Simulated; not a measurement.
# Starting-point dependence of the GW gap of Bi2Te3 (Tellurobismuthite)

How much of the starting functional survives in the G0W0 gap of Bi2Te3 (Tellurobismuthite)?

Main program and level: unnamed code; G0W0 on several functionals, plane waves, PAW.

## 1. Starting point

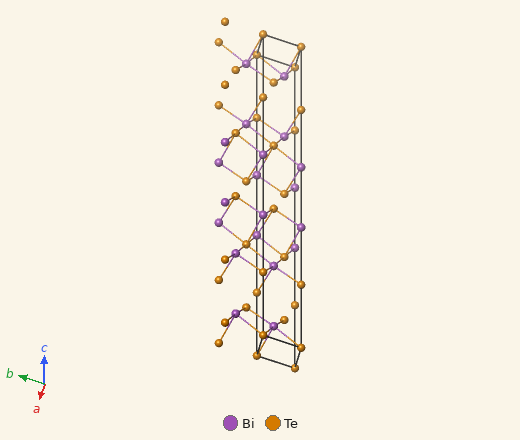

Start, viewed from a free direction; bismuth purple, tellurium orange. 1×2×1 cells are drawn. This picture shows the conventional cell, with its axes. Bonds to atoms that aren't drawn are left out. Some periodic images of atoms are drawn too.

The cell and positions come from the Crystallography Open Database and are kept as given unless a step says otherwise. Spin-orbit coupling is left out unless a step names it. The default PAW set here is soft_2. Its files were made with PBE.

## 2. G0W0 on PBE

Now the one-shot GW correction: screening in the RPA, then the self-energy of the levels asked for.

This step: G0W0 on PBE, plane waves, PAW.

Contents of input.yaml:

```yaml
crystal:
  lattice:
    - [2.193, 1.2661291403, 10.1656666667]
    - [-2.193, 1.2661291403, 10.1656666667]
    - [0.0, -2.5322582807, 10.1656666667]
  atoms:
    - { symbol: Bi, position: [0.4, 0.4, 0.4] }
    - { symbol: Bi, position: [0.6, 0.6, 0.6] }
    - { symbol: Te, position: [0.0, 0.0, 0.0] }
    - { symbol: Te, position: [0.2095, 0.2095, 0.2095] }
    - { symbol: Te, position: [0.7905, 0.7905, 0.7905] }
kpoints:
  mp_grid: { grid: [4, 4, 4] }
hamiltonian:
  xc: pbe
scf:
  occupations: { method: fixed }
gw:
  n_empty_bands: 1087
  ecut_chi: 200.0
  qp_bands: [v2, c2]
  qp_kpoints: band_edges
  screening: { model: contour_deformation }
```

The run is started by

```console
$ dft run input.yaml --threads 3 --pin off --max-ram 92160MiB --backend cuda --events-out ev --progress --plain --runs-dir out --devices 1 --max-vram 13GiB  # rebuilt from the run's record
```

Numbers of over 12 decimals in the logs are rounded to 6 here.

The log of the run:

```text
GPUs: using 1 of 1 available (devices: 1).
Engine: dft, x86_64-unknown-linux-gnu
Pseudopotentials: kind: paw
Pseudopotential: Bi, paw, valence charge 15, recommended cutoff 420 eV (normal), Bi.paw
Pseudopotential: Te, paw, valence charge 16, recommended cutoff 420 eV (normal), Te.paw
Functional definition: PBE
  parameter kappa = 0.804
  parameter beta = 0.066725
  exchange = pbe_x(kappa = kappa, mu = beta*pi^2/3)
  correlation = pbe_c(beta = beta)
device memory: the entry about to start is reckoned to put 4.8 GiB on a device that reports 56.6 GiB free (of which the cap on the GPU budget leaves the run 13.0 GiB)
GPU FFT provider: cuFFT
GPU libraries: cuBLAS 13.8.2, cuFFT 12.4.0, cuSOLVER 12.3.4
Crystal: 5 atoms, lattice volume = 169.357 Å³
Basis set: ecut = 420 eV, 3345 PW (Γ)
Bands: 47, of which v1, the nominal top of the filled ones, is band 39 counted from 1 (38 counted from 0)
Symmetry: 12 space group operations
Space group: R-3m (ITA 166), of the structure as read, at distance tolerance 5.5e-5 Å
k-points: 13 of 64
Non-local potential: Bi, projectors of the file, l = 0: 2, l = 1: 2, l = 2: 2, l = 3: 2
Non-local potential: Te, projectors of the file, l = 0: 2, l = 1: 2, l = 2: 2, l = 3: 2
PAW form: soft (Blöchl's): semilocal exchange-correlation on the pseudo side does not see the compensation charge
PAW one-centre angular grid: Bi, 590 points (default); XC on 64 Gauss nodes
PAW one-centre angular grid: Te, 590 points (default); XC on 64 Gauss nodes
Initial density: superposition of atomic densities (neutral atoms: chi_scale 0, normalization atom), corrected by the library's trained network
Initial wavefunctions: pseudopotential atomic-orbital guess
GPU buffer pool allocated for 373248 grid points (all kernels)
GPU transforms: local potential and band sums: pruned to the plane-wave sphere, on 72×72×72
Functional: x = pbe(κ = 0.804, μ = 0.219515), c = pbe(β = 0.066725)
SCF iter   1: F=—  HF=-45734.113925 eV  |F-HF|=—  |Δ(HF+E_count)|=         —  Δρ=1.01e-3  dr2=2.67e-3  ethr=1.77e-3  ⟨swp⟩=5.2  Hψ=2030  notcnv=0  defer=71
preconditioner: auto → Resta (q_TF=auto, 2.398 Å⁻¹)  ε∞=4.2  [insulator: Δε(μ)=0.295 eV  Ē_g=8.431 eV  n_scr=42 (ndim 8)  ℏωp=15.1 eV  f_vac=0.015  ε∞_Penn≈4.2]
SCF iter   2: F=—  HF=-45734.110771 eV  |F-HF|=—  |Δ(HF+E_count)|=   3.15e-3  Δρ=5.24e-4  dr2=5.06e-4  ethr=3.43e-6  ⟨swp⟩=2.9  Hψ=1308  notcnv=0  defer=76
SCF iter   3: F=—  HF=-45734.110949 eV  |F-HF|=—  |Δ(HF+E_count)|=   1.78e-4  Δρ=2.10e-4  dr2=7.17e-5  ethr=6.48e-7  ⟨swp⟩=2.0  Hψ=920  notcnv=0  defer=75
SCF iter   4: F=—  HF=-45734.111007 eV  |F-HF|=—  |Δ(HF+E_count)|=   5.82e-5  Δρ=7.22e-5  dr2=1.24e-5  ethr=9.20e-8  ⟨swp⟩=2.0  Hψ=769  notcnv=0  defer=62
SCF iter   5: F=—  HF=-45734.111013 eV  |F-HF|=—  |Δ(HF+E_count)|=   6.42e-6  Δρ=3.33e-5  dr2=8.34e-6  ethr=1.59e-8  ⟨swp⟩=2.0  Hψ=769  notcnv=0  defer=70
SCF iter   6: F=—  HF=-45734.111013 eV  |F-HF|=—  |Δ(HF+E_count)|=   2.07e-7  Δρ=9.86e-6  dr2=1.72e-7  ethr=1.07e-8  ⟨swp⟩=2.0  Hψ=644  notcnv=0  defer=71
SCF iter   7: F=-45734.111013 eV  HF=-45734.111013 eV  |F-HF|=1.02e-10  |Δ(HF+E_count)|=   2.63e-7  Δρ=2.79e-6  dr2=1.35e-8  ethr=1.28e-10  ⟨swp⟩=11.3  Hψ=2739  notcnv=0
SCF 1 converged in 7 iterations: F = -45734.111013 eV  dr2 = 1.35e-8
  greatest PAW one-centre occupation: 0.998 electrons in one spin orbital (limit 2), on the Te atom at site 4 (counted from 0), in its partial waves of l = 2
device memory: the entry about to start is reckoned to put 5.8 GiB (of the 5.9 GiB reckoned in all, the device holds 0.1 GiB already) on a device that reports 59.1 GiB free (of which the cap on the GPU budget leaves the run 13.0 GiB)
NSCF: frozen V_eff on 13 k-points
the band table was solved once the SCF had ended and its energy, with any forces and stress, was formed, with the checks that follow a solve (2522 applications of the Hamiltonian). They found nothing against the state; the energy, forces and stress were not computed again (output.eigenvalues in the input reference)
device memory: the entry about to start is reckoned to put 7.4 GiB on a device that reports 59.1 GiB free (of which the cap on the GPU budget leaves the run 13.0 GiB)
NSCF: frozen V_eff on 13 k-points
G₀W₀ screening: q 1/13
[... further progress lines ...]
device memory: the entry about to start is reckoned to put 1.4 GiB on a device that reports 50.8 GiB free (of which the cap on the GPU budget leaves the run 13.0 GiB)
NSCF: frozen V_eff on 1 k-points
device memory: the entry about to start is reckoned to put 1.4 GiB on a device that reports 50.3 GiB free (of which the cap on the GPU budget leaves the run 13.0 GiB)
NSCF: frozen V_eff on 1 k-points
device memory: the entry about to start is reckoned to put 1.4 GiB on a device that reports 50.3 GiB free (of which the cap on the GPU budget leaves the run 13.0 GiB)
NSCF: frozen V_eff on 1 k-points
SCF converged after 7 iterations
Free energy (F): -45734.111013 eV
Harris-Foulkes:  -45734.111013 eV  (|F-HF|=1.02e-10)
Internal energy: -45734.111013 eV  (E = F + TS)
E sigma→0 (E₀):  -45734.111013 eV
Fermi energy:    9.314846 eV
--- Per-component energies (eV) ---
  E_band       = -991.294221
  E_kinetic    = 1144.303925
  E_local      = -6864.172671  (includes V_loc(G=0)·N_el)
  E_nonlocal   = 191.572954
  E_hartree    = 3425.134528
  E_xc         = -676.467751
  E_vxc        = -601.883998  (∫ρ·V_xc dr)
  E_paw        = -35312.456866  (= ΣΔE_a)
  E_vpaw       = -1711.382687  (= ΣTr[D̂ρ^β])
  E_aug_tail   = -0.001460  (compensation charges beyond the density's cutoff)
  E_ewald      = -7642.023672
  E_smearing   = -0.000000  (= −TS)
  E_closure    = 0.000000  (closes the sum)
  Σ components = -45734.111013   (vs F -45734.111013, Δ=0.00e0)
--- Band table (eV; the first three rows and the last of 13) ---
  k-point 0: bands = [... 35 lower, 7.6072, 8.4498, 8.4498, 9.3148, 9.6120, 9.9675, 9.9675, 11.2870, ... 4 higher]
  k-point 1: bands = [... 35 lower, 7.2935, 8.3348, 8.4376, 8.7001, 10.3347, 10.7445, 10.7789, 11.8306, ... 4 higher]
  k-point 2: bands = [... 35 lower, 6.4065, 6.9024, 8.4003, 8.8063, 9.8946, 10.3731, 12.0634, 12.1010, ... 4 higher]
  k-point 12: bands = [... 35 lower, 7.9025, 8.1598, 8.1598, 8.8749, 10.1603, 10.4495, 10.4495, 10.9607, ... 4 higher]
--- G₀W₀: contour deformation, 8 samples at zero and on the imaginary axis and 1 off it, 64 q-points, 1087 empty bands' worth ---
  eigenvalues of the whole cell's RPA ε∞ on this k-mesh (on a slab, of 1 + 4πα/V) = 47.3854, 47.3854, 54.3972; static W/v taken at q = 0 is 0.022305
  gw.qp_kpoints: band_edges: 8 of 13 stored k-points solved, in 1 pass; an edge of the gap read off the rows below is read off those points alone
    valence top: of the k-points left out ik 1 came nearest to being solved in a further pass, in band 39 (counted from 1, as in the quasiparticle table): it holds the edge there only if its correction is more favourable than any solved in that band by at least 0.573 eV; those differ by 0.091 eV
    conduction bottom: of the k-points left out ik 1 came nearest to being solved in a further pass, in band 40 (counted from 1, as in the quasiparticle table): it holds the edge there only if its correction is more favourable than any solved in that band by at least 0.687 eV; those differ by 0.063 eV
    ik  band        ε_KS         Σx   Σc(E_QP)       V_xc       Z   E_QP_lin       E_QP  E_QP is
     0    38      8.4498   -15.3293     0.9478   -13.8783  0.7384     7.9342     7.9466  root
     0    39      9.3148   -14.6093    -0.1877   -14.3399  0.7519     8.8501     8.8579  root
     0    40      9.6120   -10.0424    -3.0298   -12.8399  0.7698     9.3799     9.3797  root
     0    41      9.9675   -10.0316    -3.0892   -12.8830  0.7585     9.7302     9.7297  root
     2    38      8.4003   -15.2981     0.9431   -13.8473  0.7382     7.8813     7.8926  root
     2    39      8.8063   -14.7723     0.2487   -14.0409  0.7489     8.3145     8.3235  root
     2    40      9.8946    -9.8159    -3.1387   -12.7273  0.7682     9.6677     9.6673  root
     2    41     10.3731    -9.9764    -3.1687   -12.9172  0.7565    10.1460    10.1452  root
     5    38      7.5378   -14.3934     1.0665   -12.8380  0.7302     7.0381     7.0489  root
     5    39      8.8376   -15.2386     0.4518   -14.2995  0.7475     8.3410     8.3503  root
     5    40     10.4650   -10.2117    -3.3219   -13.3286  0.7581    10.2605    10.2601  root
     5    41     11.6061   -10.7247    -3.7568   -14.2691  0.7367    11.3953    11.3937  root
     6    38      7.7669   -15.1143     1.3947   -13.2243  0.7153     7.2686     7.2717  root
     6    39      8.3572   -14.8921     0.6541   -13.7322  0.7426     7.8408     7.8514  root
     6    40     10.1708    -9.5247    -3.1078   -12.3918  0.7666     9.9304     9.9301  root
     6    41     10.8363    -9.1620    -3.6353   -12.5481  0.7477    10.5880    10.5871  root
     7    38      8.3240   -15.2630     1.0109   -13.7551  0.7348     7.8152     7.8270  root
     7    39      9.0490   -14.2249    -0.1899   -13.9995  0.7526     8.6266     8.6337  root
     7    40      9.9222   -10.4819    -3.0031   -13.2168  0.7579     9.6548     9.6540  root
     7    41     10.1661   -10.1328    -3.1703   -13.0655  0.7526     9.9297     9.9286  root
     8    38      8.5427   -15.3730     0.8894   -13.9831  0.7403     8.0307     8.0422  root
     8    39      9.0360   -14.8756     0.1426   -14.2588  0.7508     8.5533     8.5619  root
     8    40      9.9891   -10.1436    -3.1984   -13.1225  0.7663     9.7700     9.7696  root
     8    41     10.4046   -10.1709    -3.2210   -13.1687  0.7544    10.1822    10.1815  root
    11    38      8.3857   -15.1129     0.7693   -13.8542  0.7396     7.8855     7.8963  root
    11    39      8.5816   -14.9679     0.4325   -14.0385  0.7472     8.0746     8.0847  root
    11    40     10.4636    -9.7587    -3.2944   -12.8345  0.7599    10.2455    10.2451  root
    11    41     10.4927    -9.8909    -3.2195   -12.8803  0.7601    10.2631    10.2626  root
    12    38      8.1598   -15.2913     1.1743   -13.6238  0.7278     7.6568     7.6666  root
    12    39      8.8749   -14.5522     0.1158   -14.0205  0.7474     8.4508     8.4589  root
    12    40     10.1603   -10.2181    -3.2724   -13.2340  0.7493     9.9048     9.9038  root
    12    41     10.4495   -10.2434    -3.3257   -13.3376  0.7443    10.2186    10.2180  root
```

The job ended after 2.2 min (1 × NVIDIA H100 80GB HBM3 (shared by 6 runs) with 3 threads of AMD EPYC 7R13 (Zen 3), shared host; peak memory 4.5 GiB).

Numbers from this step:

* bands summed: 1126
* RPA ε∞ on this mesh (eigenvalues): 47.39, 47.39, 54.40
* plane waves in the screening matrix: 1073
* q-points in the mesh: 64
* G0W0 gap on the mesh: 0.5218 eV
* k of the valence top: 0, 0, 0
* k of the conduction bottom: 0, 0, 0
* starting gap on the mesh: 0.2971 eV
* Z at the valence top: 0.7519
* Z at the conduction bottom: 0.7698
* least direct G0W0 gap on the computed points: 0.5218 eV

The gap on the mesh goes from 0.30 eV to 0.52 eV, a correction of +0.22 eV. Between the two edge states, bare exchange in place of the xc potential would open the gap by 3.07 eV, and correlation takes back 2.84 eV.

[end of part 1 of 2]

[Paths, hosts, dates, memory and timing lines, banners, echoed tables and standing remarks are left out of the program output.]

[Logs are printed without paths, hosts, clocks, repeated set-up lines and the standing remarks that a program may print on its own settings, such as how far it seeks lower states.]

[Runs of the session that timed out or met a known fault of the program may be left out.]

[Cells called generated may have been cut or substituted from an entry of the Crystallography Open Database or the Materials Project.]

[Hosts, paths, dates, database ids (printed as entryN), source tags and the programs' standing remarks are cut or masked in the printed files.]
